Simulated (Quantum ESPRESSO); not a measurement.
**Optical response of CdI2**

Wanted: where CdI2 starts to absorb, how strongly, and its refractive index. The cell comes from an older database entry, whose edges can differ from later determinations, mostly by under a per cent.

Main program and level: Quantum ESPRESSO 7.5; DFT, PBE, plane waves with norm-conserving potentials (PseudoDojo), scalar-relativistic, independent-particle optical response without local fields and without the non-local commutator.

### 1. The structure

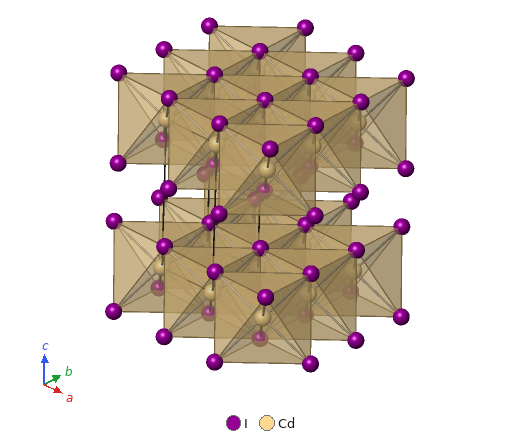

The cell as given, slightly off an axis (iodine purple, cadmium orange). 2×2×1 cells are drawn. Some periodic images of atoms are drawn too.

### 2. Ground state

First the ground state: is it a metal or has it a gap?

This step: DFT, PBE, plane waves with norm-conserving potentials (PseudoDojo), scalar-relativistic, ground state (Quantum ESPRESSO 7.5).

scf.in

```
&control
  calculation = 'scf'
  prefix = 'x'
  outdir = './tmp'
  pseudo_dir = './'
  verbosity = 'high'
/
&system
  ibrav = 0
  nat = 3
  ntyp = 2
  ecutwfc = 90
  occupations = 'smearing'
  smearing = 'fd'
  degauss = 0.003675
  nbnd = 21
/
&electrons
  conv_thr = 1e-09
  electron_maxstep = 100
/
ATOMIC_SPECIES
  I 1.0 I.upf
  Cd 1.0 Cd.upf
CELL_PARAMETERS angstrom
  4.244000000022 0.000000000000 0.000000000000
  -2.122000000011 3.675411813681 0.000000000000
  0.000000000000 0.000000000000 6.859000000000
ATOMIC_POSITIONS crystal
  I 0.666666666667 0.333333333333 0.750800000000
  I 0.333333333333 0.666666666667 0.249200000000
  Cd 0.000000000000 0.000000000000 0.000000000000
K_POINTS automatic
  6 6 4 0 0 0
```

Started as:

```bash
mpirun -n 4 pw.x -nk 4 -in scf.in
```

What it wrote:

```text
for quantum simulation of materials; please cite

     using ibrav=0 with symmetry is DISCOURAGED, use correct ibrav instead

     G-vector sticks info
     --------------------
     sticks:   dense  smooth     PW     G-vecs:    dense   smooth      PW
     Sum        1597    1597    439                83167    83167   12407

     Using Slab Decomposition

     bravais-lattice index     =            0
     lattice parameter (alat)  =       8.0200  a.u.
     unit-cell volume          =     722.0026 (a.u.)^3
     number of atoms/cell      =            3
     number of atomic types    =            2
     number of electrons       =        34.00
     number of Kohn-Sham states=           21
     kinetic-energy cutoff     =      90.0000  Ry
     charge density cutoff     =     360.0000  Ry
     scf convergence threshold =      1.0E-09
     mixing beta               =       0.7000
     number of iterations used =            8  plain     mixing
     Exchange-correlation= PBE
                           (   1   4   3   4   0   0   0)

     celldm(1)=   8.019998  celldm(2)=   0.000000  celldm(3)=   0.000000
     celldm(4)=   0.000000  celldm(5)=   0.000000  celldm(6)=   0.000000

     crystal axes: (cart. coord. in units of alat)
               a(1) = (   1.000000   0.000000   0.000000 )
               a(2) = (  -0.500000   0.866025   0.000000 )
               a(3) = (   0.000000   0.000000   1.616164 )

     reciprocal axes: (cart. coord. in units 2 pi/alat)
               b(1) = (  1.000000  0.577350 -0.000000 )
               b(2) = (  0.000000  1.154701  0.000000 )
               b(3) = (  0.000000 -0.000000  0.618749 )

     ./I.upf
     Pseudo is Norm-conserving + core correction, Zval =  7.0
     Generated using ONCVPSP code by D. R. Hamann
     Using radial grid of 1196 points,  6 beta functions with:
                l(1) =   0
                l(2) =   0
                l(3) =   1
                l(4) =   1
                l(5) =   2
                l(6) =   2

     ./Cd.upf
     Pseudo is Norm-conserving + core correction, Zval = 20.0
     Generated using ONCVPSP code by D. R. Hamann
     Using radial grid of 1368 points,  6 beta functions with:
                l(1) =   0
                l(2) =   0
                l(3) =   1
                l(4) =   1
                l(5) =   2
                l(6) =   2

     atomic species   valence    mass     pseudopotential
     I                 7.00     1.00000     I ( 1.00)
     Cd               20.00     1.00000     Cd( 1.00)

     12 Sym. Ops., with inversion, found

                                    s                        frac. trans.

     [... symmetry matrices left out ...]
   Cartesian axes

     site n.     atom                  positions (alat units)
         1        I      tau(   1) = (   0.5000000   0.2886751   1.2134159  )
         2        I      tau(   2) = (  -0.0000000   0.5773503   0.4027481  )
         3        Cd     tau(   3) = (   0.0000000   0.0000000   0.0000000  )

   Crystallographic axes

     site n.     atom                  positions (cryst. coord.)
         1        I      tau(   1) = (  0.6666667  0.3333333  0.7508000  )
         2        I      tau(   2) = (  0.3333333  0.6666667  0.2492000  )
         3        Cd     tau(   3) = (  0.0000000  0.0000000  0.0000000  )

     number of k points=    24  Fermi-Dirac smearing, width (Ry)=  0.0037
                       cart. coord. in units 2pi/alat
        k(    1) = (   0.0000000   0.0000000   0.0000000), wk =   0.0138889
        k(    2) = (   0.0000000   0.0000000   0.1546873), wk =   0.0277778
        k(    3) = (   0.0000000   0.0000000  -0.3093745), wk =   0.0138889
        k(    4) = (   0.0000000   0.1924501   0.0000000), wk =   0.0833333
        k(    5) = (   0.0000000   0.1924501   0.1546873), wk =   0.0833333
        k(    6) = (   0.0000000   0.1924501  -0.3093745), wk =   0.0833333
        k(    7) = (   0.0000000   0.3849002   0.0000000), wk =   0.0833333
        k(    8) = (   0.0000000   0.3849002   0.1546873), wk =   0.0833333
        k(    9) = (   0.0000000   0.3849002  -0.3093745), wk =   0.0833333
        k(   10) = (   0.0000000  -0.5773503   0.0000000), wk =   0.0416667
        k(   11) = (   0.0000000  -0.5773503   0.1546873), wk =   0.0833333
        k(   12) = (   0.0000000  -0.5773503  -0.3093745), wk =   0.0416667
        k(   13) = (   0.1666667   0.2886751   0.0000000), wk =   0.0833333
        k(   14) = (   0.1666667   0.2886751   0.1546873), wk =   0.1666667
        k(   15) = (   0.1666667   0.2886751  -0.3093745), wk =   0.0833333
        k(   16) = (   0.1666667   0.4811252   0.0000000), wk =   0.1666667
[...]
cryst. coord.
[...]
k(   17) = (   0.1666667   0.3333333   0.2500000), wk =   0.1666667
        k(   18) = (   0.1666667   0.3333333  -0.5000000), wk =   0.1666667
        k(   19) = (   0.3333333   0.3333333   0.0000000), wk =   0.0277778
        k(   20) = (   0.3333333   0.3333333   0.2500000), wk =   0.0555556
        k(   21) = (   0.3333333   0.3333333  -0.5000000), wk =   0.0277778
        k(   22) = (   0.0000000   0.1666667  -0.2500000), wk =   0.0833333
        k(   23) = (   0.0000000   0.3333333  -0.2500000), wk =   0.0833333
        k(   24) = (  -0.1666667   0.5000000  -0.2500000), wk =   0.1666667

     Dense  grid:    83167 G-vectors     FFT dimensions: (  50,  50,  80)

     Initial potential from superposition of free atoms

     starting charge      33.9996, renormalised to      34.0000
     Starting wfcs are   18 randomized atomic wfcs +    3 random wfcs

     Self-consistent Calculation

     iteration #  1     ecut=    90.00 Ry     beta= 0.70
     Davidson diagonalization with overlap

            97 MiB given to the printing process from OS
            72 MiB allocation reported by mallinfo(arena+hblkhd)
------------------
     ethr =  1.00E-02,  avg # of iterations =  5.2

     Threshold (ethr) on eigenvalues was too large:
     Diagonalizing with lowered threshold

     Davidson diagonalization with overlap

           112 MiB given to the printing process from OS
            80 MiB allocation reported by mallinfo(arena+hblkhd)
------------------
     ethr =  2.40E-04,  avg # of iterations =  3.4

     total energy              =    -402.50607379 Ry
     estimated scf accuracy    <       0.07957530 Ry

     iteration #  2     ecut=    90.00 Ry     beta= 0.70
     Davidson diagonalization with overlap

           128 MiB given to the printing process from OS
           103 MiB allocation reported by mallinfo(arena+hblkhd)
------------------
     ethr =  2.34E-04,  avg # of iterations =  3.5

     total energy              =    -402.51986252 Ry
     estimated scf accuracy    <       0.09631020 Ry

     iteration #  3     ecut=    90.00 Ry     beta= 0.70
     Davidson diagonalization with overlap

           131 MiB given to the printing process from OS
           106 MiB allocation reported by mallinfo(arena+hblkhd)
------------------
     ethr =  2.34E-04,  avg # of iterations =  2.3

     total energy              =    -402.54095999 Ry
     estimated scf accuracy    <       0.00232911 Ry

     iteration #  4     ecut=    90.00 Ry     beta= 0.70
     Davidson diagonalization with overlap

           133 MiB given to the printing process from OS
           108 MiB allocation reported by mallinfo(arena+hblkhd)
------------------
     ethr =  6.85E-06,  avg # of iterations =  5.0

     total energy              =    -402.54153470 Ry
     estimated scf accuracy    <       0.00022279 Ry

     iteration #  5     ecut=    90.00 Ry     beta= 0.70
     Davidson diagonalization with overlap

           135 MiB given to the printing process from OS
           111 MiB allocation reported by mallinfo(arena+hblkhd)
------------------
     ethr =  6.55E-07,  avg # of iterations =  3.4

     total energy              =    -402.54158355 Ry
     estimated scf accuracy    <       0.00000936 Ry

     iteration #  6     ecut=    90.00 Ry     beta= 0.70
     Davidson diagonalization with overlap

           138 MiB given to the printing process from OS
           113 MiB allocation reported by mallinfo(arena+hblkhd)
------------------
     ethr =  2.75E-08,  avg # of iterations =  2.5

     total energy              =    -402.54158502 Ry
     estimated scf accuracy    <       0.00000017 Ry

     iteration #  7     ecut=    90.00 Ry     beta= 0.70
     Davidson diagonalization with overlap

           141 MiB given to the printing process from OS
           116 MiB allocation reported by mallinfo(arena+hblkhd)
------------------
     ethr =  4.90E-10,  avg # of iterations =  3.5

     total energy              =    -402.54158509 Ry
     estimated scf accuracy    <       0.00000002 Ry

     iteration #  8     ecut=    90.00 Ry     beta= 0.70
     Davidson diagonalization with overlap

           144 MiB given to the printing process from OS
           118 MiB allocation reported by mallinfo(arena+hblkhd)
------------------
     ethr =  4.90E-11,  avg # of iterations =  2.2

     total energy              =    -402.54158510 Ry
     estimated scf accuracy    <          1.6E-09 Ry

     iteration #  9     ecut=    90.00 Ry     beta= 0.70
     Davidson diagonalization with overlap

           146 MiB given to the printing process from OS
           121 MiB allocation reported by mallinfo(arena+hblkhd)
------------------
     ethr =  4.85E-12,  avg # of iterations =  2.1

     End of self-consistent calculation

          k = 0.0000 0.0000 0.0000 ( 10347 PWs)   bands (ev):

   -96.7815 -57.8465 -57.8465 -57.8418  -7.3789  -6.6685  -2.8424  -2.8424
    -2.7256  -2.6416  -2.6416   1.0044   4.4355   4.4355   4.5896   4.5896
     4.6132   7.2361   9.2111  11.1173  11.1173

     occupation numbers
     1.0000   1.0000   1.0000   1.0000   1.0000   1.0000   1.0000   1.0000
     1.0000   1.0000   1.0000   1.0000   1.0000   1.0000   1.0000   1.0000
     1.0000   0.0000   0.0000   0.0000   0.0000

          k = 0.0000 0.0000 0.1547 ( 10365 PWs)   bands (ev):

   -96.7815 -57.8465 -57.8465 -57.8419  -7.3102  -6.7623  -2.8423  -2.8423
    -2.7201  -2.6416  -2.6416   1.3005   3.9045   4.3595   4.3595   4.6774
     4.6774   7.8396   9.2490  11.0063  11.0063

     occupation numbers
     1.0000   1.0000   1.0000   1.0000   1.0000   1.0000   1.0000   1.0000
     1.0000   1.0000   1.0000   1.0000   1.0000   1.0000   1.0000   1.0000
     1.0000   0.0000   0.0000   0.0000   0.0000

          k = 0.0000 0.0000-0.3094 ( 10420 PWs)   bands (ev):

   -96.7816 -57.8465 -57.8465 -57.8419  -7.2065  -6.8906  -2.8422  -2.8422
    -2.7147  -2.6418  -2.6418   1.7595   3.1552   4.3127   4.3127   4.7361
     4.7361   8.3638   9.2629  10.9053  10.9053

     occupation numbers
     1.0000   1.0000   1.0000   1.0000   1.0000   1.0000   1.0000   1.0000
     1.0000   1.0000   1.0000   1.0000   1.0000   1.0000   1.0000   1.0000
     1.0000   0.0000   0.0000   0.0000   0.0000

     [... further k points left out ...]

     the Fermi energy is     6.0216 ev

!    total energy              =    -402.54158510 Ry
     estimated scf accuracy    <          5.1E-11 Ry
     smearing contrib. (-TS)   =      -0.00000000 Ry
     internal energy E=F+TS    =    -402.54158510 Ry

     The total energy is F=E-TS. E is the sum of the following terms:
     one-electron contribution =    -331.81954792 Ry
     hartree contribution      =     172.94509487 Ry
     xc contribution           =     -64.39369739 Ry
     ewald contribution        =    -179.27343466 Ry

     convergence has been achieved in   9 iterations

     XML data file, charge density, pseudopotentials, collected wavefunctions

                                        0.00s GPU  (     251 calls)

=------------------------------------------------------------------------------=
   JOB DONE.
=------------------------------------------------------------------------------=
```

Elapsed: 20 s, on 4 MPI ranks of Arm Neoverse V2, shared host; peak memory 0.14 GiB.

Numbers from this step:

* total energy: -402.5 Ry
* gap on the k-mesh: 2.403 eV
* direct gap on the mesh: 2.623 eV

There is a gap, 2.40 eV on this mesh (points off the mesh can give less), so no carriers' term is needed.

(Continued in part 2 of 3.)

[Machine, clock, banner and «Message from routine» lines are left out of the logs.]

[Logs are printed without paths, hosts, clocks, repeated set-up lines and the standing remarks that a program may print on its own settings, such as how far it seeks lower states.]

[Hosts, paths, dates, database ids (printed as entryN), source tags and the programs' standing remarks are cut or masked in the printed files.]
